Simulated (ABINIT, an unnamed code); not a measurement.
# TlBr (Pm-3m): modes at Γ and the response to a field, part 2 of 3

Which modes does TlBr (Pm-3m) have at the zone centre?

ABINIT 10.8.3; DFT LDA, scalar-relativistic, plane waves, PseudoDojo norm-conserving pseudopotentials.

So far. Step 5 (Linear response at Γ): The acoustic modes at Γ come out as far as 0.2 cm⁻¹ from zero, where they should vanish, a small numerical error; the Born charges miss their sum rule by 0.0016 e, which is good. The relaxed cell has a = 3.839 Å (conventional setting).

### 6. Modes with the sum rule

anaddb reads the merged derivatives, imposes the acoustic sum rule and charge neutrality, and adds the LO-TO term along chosen directions.

anaddb.abi reads:

```
ddb_filepath "gamma_DDB"
output_file "anaddb.abo"
outdata_prefix "anaddb"
asr 1
chneut 1
enunit 2
eivec 1
nph1l 1
qph1l 0.0 0.0 0.0 1.0
dieflag 1
nph2l 3
qph2l 
    1.0 0.0 0.0 0.0
    0.0 0.0 1.0 0.0
    1.0 1.0 1.0 0.0
```

mrgddb.in reads:

```
gamma_DDB
merged
2
dfpt_gammao_DS2_DDB
gso_DDB
```

Command:

```
> mrgddb < mrgddb.in > mrgddb.log
> OMP_NUM_THREADS=1 anaddb anaddb.abi > anaddb.log
```

anaddb.abo, the main output file:

```text
[banners, grids, parts of the stress and lines that vanish by symmetry left out]
-outvars_anaddb: echo values of input variables ----------------------

 Flags :
[...]
Dielectric Tensor and Effective Charges
[...]
Effective charge tensors after
[...]
Phonon wavevector (reduced coordinates) :  0.00000  0.00000  0.00000
 Phonon energies in Hartree :
[...]
Phonon energies in meV     :
-  0.000000E+00  0.000000E+00  0.000000E+00  5.944150E+00  5.944150E+00
-  5.944150E+00
 Phonon frequencies in cm-1    :
-  0.000000E+00  0.000000E+00  0.000000E+00  4.794281E+01  4.794281E+01
-  4.794281E+01
 Phonon frequencies in Thz     :
-  0.000000E+00  0.000000E+00  0.000000E+00  1.437289E+00  1.437289E+00
-  1.437289E+00
 Phonon energies in Kelvin  :
-  0.000000E+00  0.000000E+00  0.000000E+00  6.897900E+01  6.897900E+01
-  6.897900E+01
[...]
-  1  0.00000000E+00  0.00000000E+00  1.38912469E-03
-     0.00000000E+00  0.00000000E+00  0.00000000E+00
-  2  0.00000000E+00  0.00000000E+00  1.38912457E-03
-     0.00000000E+00  0.00000000E+00  0.00000000E+00
[...]
-  1  0.00000000E+00  1.38912469E-03  0.00000000E+00
-     0.00000000E+00  0.00000000E+00  0.00000000E+00
-  2  0.00000000E+00  1.38912457E-03  0.00000000E+00
-     0.00000000E+00  0.00000000E+00  0.00000000E+00
[...]
-  1  1.38912469E-03  0.00000000E+00  0.00000000E+00
-     0.00000000E+00  0.00000000E+00  0.00000000E+00
-  2  1.38912457E-03  0.00000000E+00  0.00000000E+00
-     0.00000000E+00  0.00000000E+00  0.00000000E+00
[...]
-  1  0.00000000E+00  0.00000000E+00  8.68565848E-04
-     0.00000000E+00  0.00000000E+00  0.00000000E+00
-  2  0.00000000E+00  0.00000000E+00 -2.22167063E-03
-     0.00000000E+00  0.00000000E+00  0.00000000E+00
[...]
-  1  0.00000000E+00  8.68565848E-04  0.00000000E+00
-     0.00000000E+00  0.00000000E+00  0.00000000E+00
-  2  0.00000000E+00 -2.22167063E-03  0.00000000E+00
-     0.00000000E+00  0.00000000E+00  0.00000000E+00
[...]
-  1  8.68565848E-04  0.00000000E+00  0.00000000E+00
-     0.00000000E+00  0.00000000E+00  0.00000000E+00
-  2 -2.22167063E-03  0.00000000E+00  0.00000000E+00
-     0.00000000E+00  0.00000000E+00  0.00000000E+00
[...]
-     1          0.000000     0.000000     0.000000     0.000000
-     2          0.000000     0.000000     0.000000     0.000000
-     3          0.000000     0.000000     0.000000     0.000000
-     4          0.000000     0.000000     2.891304     2.891304
-     5         -0.000000     2.891304     0.000000     2.891304
-     6          2.891304     0.000000     0.000000     2.891304
[...]
-   1     Real    0.0000E+00  0.0000E+00  0.0000E+00  0.0000E+00  0.0000E+00  0.0000E+00  0.0000E+00
[...]
-   2     Real    0.0000E+00  0.0000E+00  0.0000E+00  0.0000E+00  0.0000E+00  0.0000E+00  0.0000E+00
[...]
-   3     Real    0.0000E+00  0.0000E+00  0.0000E+00  0.0000E+00  0.0000E+00  0.0000E+00  0.0000E+00
[...]
-   4     Real    0.0000E+00  0.0000E+00  4.7568E-05  0.0000E+00  0.0000E+00  0.0000E+00  4.7568E-05
[...]
-   5     Real    0.0000E+00  4.7568E-05  0.0000E+00  0.0000E+00  0.0000E+00  0.0000E+00  4.7568E-05
[...]
-   6     Real    4.7568E-05  0.0000E+00  0.0000E+00  0.0000E+00  0.0000E+00  0.0000E+00  4.7568E-05
[...]
Phonon at Gamma, with non-analyticity in the
[...]
Phonon energies in Hartree :
[...]
Phonon energies in meV     :
-  0.000000E+00  0.000000E+00  0.000000E+00  5.944150E+00  5.944150E+00
-  1.407287E+01
 Phonon frequencies in cm-1    :
-  0.000000E+00  0.000000E+00  0.000000E+00  4.794281E+01  4.794281E+01
-  1.135053E+02
 Phonon frequencies in Thz     :
-  0.000000E+00  0.000000E+00  0.000000E+00  1.437289E+00  1.437289E+00
-  3.402804E+00
 Phonon energies in Kelvin  :
-  0.000000E+00  0.000000E+00  0.000000E+00  6.897900E+01  6.897900E+01
-  1.633088E+02
[...]
-  1  0.00000000E+00  0.00000000E+00  1.38912469E-03
-     0.00000000E+00  0.00000000E+00  0.00000000E+00
-  2  0.00000000E+00  0.00000000E+00  1.38912457E-03
-     0.00000000E+00  0.00000000E+00  0.00000000E+00
[...]
Phonon at Gamma, with non-analyticity in the
[...]
Phonon energies in Hartree :
[...]
Phonon energies in meV     :
-  0.000000E+00  0.000000E+00  0.000000E+00  5.944150E+00  5.944150E+00
-  1.407287E+01
 Phonon frequencies in cm-1    :
-  0.000000E+00  0.000000E+00  0.000000E+00  4.794281E+01  4.794281E+01
-  1.135053E+02
 Phonon frequencies in Thz     :
-  0.000000E+00  0.000000E+00  0.000000E+00  1.437289E+00  1.437289E+00
-  3.402804E+00
 Phonon energies in Kelvin  :
-  0.000000E+00  0.000000E+00  0.000000E+00  6.897900E+01  6.897900E+01
-  1.633088E+02
[...]
Phonon at Gamma, with non-analyticity in the
[...]
Phonon energies in Hartree :
[...]
Phonon energies in meV     :
-  0.000000E+00  0.000000E+00  0.000000E+00  5.944150E+00  5.944150E+00
-  1.407287E+01
 Phonon frequencies in cm-1    :
-  0.000000E+00  0.000000E+00  0.000000E+00  4.794281E+01  4.794281E+01
-  1.135053E+02
 Phonon frequencies in Thz     :
-  0.000000E+00  0.000000E+00  0.000000E+00  1.437289E+00  1.437289E+00
-  3.402804E+00
 Phonon energies in Kelvin  :
-  0.000000E+00  0.000000E+00  0.000000E+00  6.897900E+01  6.897900E+01
-  1.633088E+02
[...]
-  1  0.00000000E+00 -1.38912468E-03  0.00000000E+00
-     0.00000000E+00  0.00000000E+00  0.00000000E+00
-  2  0.00000000E+00 -1.38912459E-03  0.00000000E+00
-     0.00000000E+00  0.00000000E+00  0.00000000E+00
[...]
-  1  1.38912468E-03  0.00000000E+00  0.00000000E+00
-     0.00000000E+00  0.00000000E+00  0.00000000E+00
-  2  1.38912459E-03  0.00000000E+00  0.00000000E+00
-     0.00000000E+00  0.00000000E+00  0.00000000E+00
[...]
-  1  8.88068188E-05  5.64930923E-04 -6.53737741E-04
-     0.00000000E+00  0.00000000E+00  0.00000000E+00
-  2 -2.27155490E-04 -1.44501472E-03  1.67217021E-03
-     0.00000000E+00  0.00000000E+00  0.00000000E+00
[...]
-  1  7.03598681E-04 -4.28708302E-04 -2.74890379E-04
-     0.00000000E+00  0.00000000E+00  0.00000000E+00
-  2 -1.79970756E-03  1.09657621E-03  7.03131355E-04
-     0.00000000E+00  0.00000000E+00  0.00000000E+00
[...]
Direction                     Dielectric constant
[...]
0.00000   0.00000   1.00000     39.93632023
   1.00000   1.00000   1.00000     39.93632023
-
```

Numbers from this step:

```
mean static dielectric constant      : 39.94
highest mode moved by the LO-TO term : 113.5 cm⁻¹
```

No LO-TO term; unit eigenvectors of the mass-weighted matrix, from anaddb's displacements. The modes at Γ (shares of kinetic energy by element, %):

```csv
mode,frequency (cm⁻¹),symmetry,Tl %,Br %
1,0.0,acoustic,72,28
2,0.0,acoustic,72,28
3,0.0,acoustic,72,28
4,47.9,T1u,28,72
5,47.9,T1u,28,72
6,47.9,T1u,28,72
```

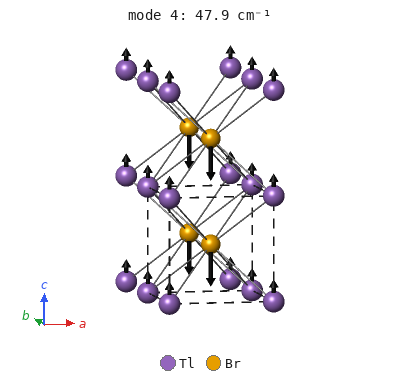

Displacement patterns of mode 4 at Γ; arrows are exaggerated. 1×2×2 cells are drawn. Some periodic images of atoms are drawn too.

Trace of the oscillator strength, degenerate modes summed. Lines of the infrared spectrum (strongest = 100):

| position (cm⁻¹) | lines merged | IR intensity, relative |
| --- | --- | --- |
| 48 | 3 | 100 |

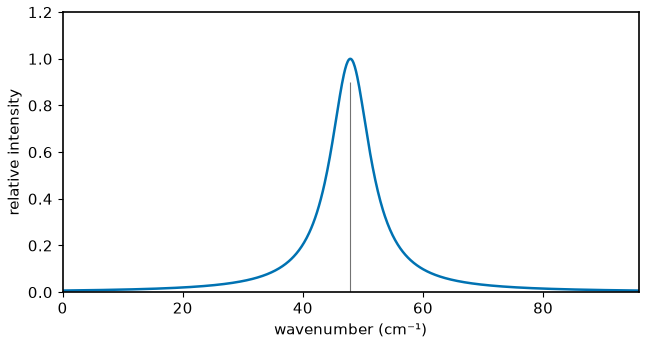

The infrared spectrum, broadened with Lorentzians of width 8 cm⁻¹; bars mark the lines.

Static dielectric tensor (ions relaxed, fixed cell):

```
39.94  0.00  0.00
 0.00 39.94  0.00
 0.00  0.00 39.94
```

The rule moves no optical mode by more than 0.1 cm⁻¹.

### 7. Sum rules set otherwise (asr 0)

Without the rule the raw error of the acoustic modes shows.

Changes to anaddb.abi since step 6:

```diff
@@ -3,4 +3,4 @@
 outdata_prefix "anaddb"
-asr 1
-chneut 1
+asr 0
+chneut 0
 enunit 2
```

mrgddb.in is that of step 6.

anaddb.abo, the main output file:

```text
[banners, grids, parts of the stress and lines that vanish by symmetry left out]
-outvars_anaddb: echo values of input variables ----------------------

 Flags :
[...]
Dielectric Tensor and Effective Charges
[...]
Effective charge tensors after
[...]
Phonon wavevector (reduced coordinates) :  0.00000  0.00000  0.00000
 Phonon energies in Hartree :
[...]
Phonon energies in meV     :
-  2.865340E-02  2.865342E-02  2.865349E-02  5.944209E+00  5.944209E+00
-  5.944209E+00
 Phonon frequencies in cm-1    :
-  2.311053E-01  2.311054E-01  2.311060E-01  4.794328E+01  4.794328E+01
-  4.794328E+01
 Phonon frequencies in Thz     :
-  6.928361E-03  6.928367E-03  6.928384E-03  1.437303E+00  1.437303E+00
-  1.437303E+00
 Phonon energies in Kelvin  :
-  3.325089E-01  3.325092E-01  3.325100E-01  6.897968E+01  6.897968E+01
-  6.897968E+01
[...]
-  1  0.00000000E+00  0.00000000E+00  1.38912157E-03
-     0.00000000E+00  0.00000000E+00  0.00000000E+00
-  2  0.00000000E+00  0.00000000E+00  1.38913256E-03
-     0.00000000E+00  0.00000000E+00  0.00000000E+00
[...]
-  1  0.00000000E+00  1.38912157E-03  0.00000000E+00
-     0.00000000E+00  0.00000000E+00  0.00000000E+00
-  2  0.00000000E+00  1.38913256E-03  0.00000000E+00
-     0.00000000E+00  0.00000000E+00  0.00000000E+00
[...]
-  1  1.38912157E-03  0.00000000E+00  0.00000000E+00
-     0.00000000E+00  0.00000000E+00  0.00000000E+00
-  2  1.38913256E-03  0.00000000E+00  0.00000000E+00
-     0.00000000E+00  0.00000000E+00  0.00000000E+00
[...]
-  1  0.00000000E+00  0.00000000E+00  8.68570844E-04
-     0.00000000E+00  0.00000000E+00  0.00000000E+00
-  2  0.00000000E+00  0.00000000E+00 -2.22166563E-03
-     0.00000000E+00  0.00000000E+00  0.00000000E+00
[...]
-  1  0.00000000E+00  8.68570844E-04  0.00000000E+00
-     0.00000000E+00  0.00000000E+00  0.00000000E+00
-  2  0.00000000E+00 -2.22166563E-03  0.00000000E+00
-     0.00000000E+00  0.00000000E+00  0.00000000E+00
[...]
-  1  8.68570844E-04  0.00000000E+00  0.00000000E+00
-     0.00000000E+00  0.00000000E+00  0.00000000E+00
-  2 -2.22166563E-03  0.00000000E+00  0.00000000E+00
-     0.00000000E+00  0.00000000E+00  0.00000000E+00
[...]
-     1          0.000000     0.000000     0.001124     0.001124
-     2          0.000000     0.001124     0.000000     0.001124
-     3          0.001124    -0.000000     0.000000     0.001124
-     4          0.000000     0.000000     2.890852     2.890852
-     5         -0.000000     2.890852     0.000000     2.890852
-     6          2.890852     0.000000     0.000000     2.890852
[...]
-   1     Real    0.0000E+00  0.0000E+00  4.8763E-12  0.0000E+00  0.0000E+00  0.0000E+00  4.8763E-12
[...]
-   2     Real    0.0000E+00  4.8763E-12  0.0000E+00  0.0000E+00  0.0000E+00  0.0000E+00  4.8763E-12
[...]
-   3     Real    4.8763E-12  0.0000E+00  0.0000E+00  0.0000E+00  0.0000E+00  0.0000E+00  4.8763E-12
[...]
-   4     Real    0.0000E+00  0.0000E+00  4.7553E-05  0.0000E+00  0.0000E+00  0.0000E+00  4.7553E-05
[...]
-   5     Real    0.0000E+00  4.7553E-05  0.0000E+00  0.0000E+00  0.0000E+00  0.0000E+00  4.7553E-05
[...]
-   6     Real    4.7553E-05  0.0000E+00  0.0000E+00  0.0000E+00  0.0000E+00  0.0000E+00  4.7553E-05
[...]
Phonon at Gamma, with non-analyticity in the
[...]
Phonon energies in Hartree :
[...]
Phonon energies in meV     :
-  2.865340E-02  2.865342E-02  2.870539E-02  5.944209E+00  5.944209E+00
-  1.407107E+01
 Phonon frequencies in cm-1    :
-  2.311053E-01  2.311054E-01  2.315246E-01  4.794328E+01  4.794328E+01
-  1.134908E+02
 Phonon frequencies in Thz     :
-  6.928361E-03  6.928367E-03  6.940932E-03  1.437303E+00  1.437303E+00
-  3.402369E+00
 Phonon energies in Kelvin  :
-  3.325089E-01  3.325092E-01  3.331122E-01  6.897968E+01  6.897968E+01
-  1.632880E+02
[...]
-  1  0.00000000E+00  0.00000000E+00  1.38912157E-03
-     0.00000000E+00  0.00000000E+00  0.00000000E+00
-  2  0.00000000E+00  0.00000000E+00  1.38913256E-03
-     0.00000000E+00  0.00000000E+00  0.00000000E+00
[...]
Phonon at Gamma, with non-analyticity in the
[...]
Phonon energies in Hartree :
[...]
Phonon energies in meV     :
-  2.865342E-02  2.865349E-02  2.870529E-02  5.944209E+00  5.944209E+00
-  1.407107E+01
 Phonon frequencies in cm-1    :
-  2.311054E-01  2.311060E-01  2.315238E-01  4.794328E+01  4.794328E+01
-  1.134908E+02
 Phonon frequencies in Thz     :
-  6.928367E-03  6.928384E-03  6.940909E-03  1.437303E+00  1.437303E+00
-  3.402369E+00
 Phonon energies in Kelvin  :
-  3.325092E-01  3.325100E-01  3.331111E-01  6.897968E+01  6.897968E+01
-  1.632880E+02
[...]
Phonon at Gamma, with non-analyticity in the
[...]
Phonon energies in Hartree :
[...]
Phonon energies in meV     :
-  2.865341E-02  2.865347E-02  2.870533E-02  5.944209E+00  5.944209E+00
-  1.407107E+01
 Phonon frequencies in cm-1    :
-  2.311053E-01  2.311058E-01  2.315241E-01  4.794328E+01  4.794328E+01
-  1.134908E+02
 Phonon frequencies in Thz     :
-  6.928364E-03  6.928378E-03  6.940919E-03  1.437303E+00  1.437303E+00
-  3.402369E+00
 Phonon energies in Kelvin  :
-  3.325090E-01  3.325097E-01  3.331116E-01  6.897968E+01  6.897968E+01
-  1.632880E+02
[...]
-  1  1.12527647E-03 -6.82523781E-04 -4.44491701E-04
-     0.00000000E+00  0.00000000E+00  0.00000000E+00
-  2  1.12528504E-03 -6.82529521E-04 -4.44495557E-04
-     0.00000000E+00  0.00000000E+00  0.00000000E+00
[...]
-  1  8.02729198E-04  8.01633897E-04  8.01269456E-04
-     0.00000000E+00  0.00000000E+00  0.00000000E+00
-  2  8.03204921E-04  8.02109611E-04  8.01745167E-04
-     0.00000000E+00  0.00000000E+00  0.00000000E+00
[...]
-  1  8.88093927E-05  5.64932914E-04 -6.53742307E-04
-     0.00000000E+00  0.00000000E+00  0.00000000E+00
-  2 -2.27160257E-04 -1.44500826E-03  1.67216851E-03
-     0.00000000E+00  0.00000000E+00  0.00000000E+00
[...]
-  1  7.03602467E-04 -4.28712424E-04 -2.74890043E-04
-     0.00000000E+00  0.00000000E+00  0.00000000E+00
-  2 -1.79970285E-03  1.09657798E-03  7.03124871E-04
-     0.00000000E+00  0.00000000E+00  0.00000000E+00
[...]
Direction                     Dielectric constant
[...]
0.00000   0.00000   1.00000     39.92533005
   1.00000   1.00000   1.00000     39.92533005
-
```

Read from the output:

```
mean static dielectric constant : 39.93
```

Zone-centre frequencies as printed; negative means imaginary. Modes:

```csv
mode,frequency (cm⁻¹)
1,0.23
2,0.23
3,0.23
4,47.94
5,47.94
6,47.94
```

(Part 2 of 3 ends here.)

[Host names and launcher messages were left out of these logs when they were recorded.]

[Logs are printed without paths, hosts, clocks, repeated set-up lines and the standing remarks that a program may print on its own settings, such as how far it seeks lower states.]

[Hosts, paths, dates, database ids (printed as entryN), source tags and the programs' standing remarks are cut or masked in the printed files.]
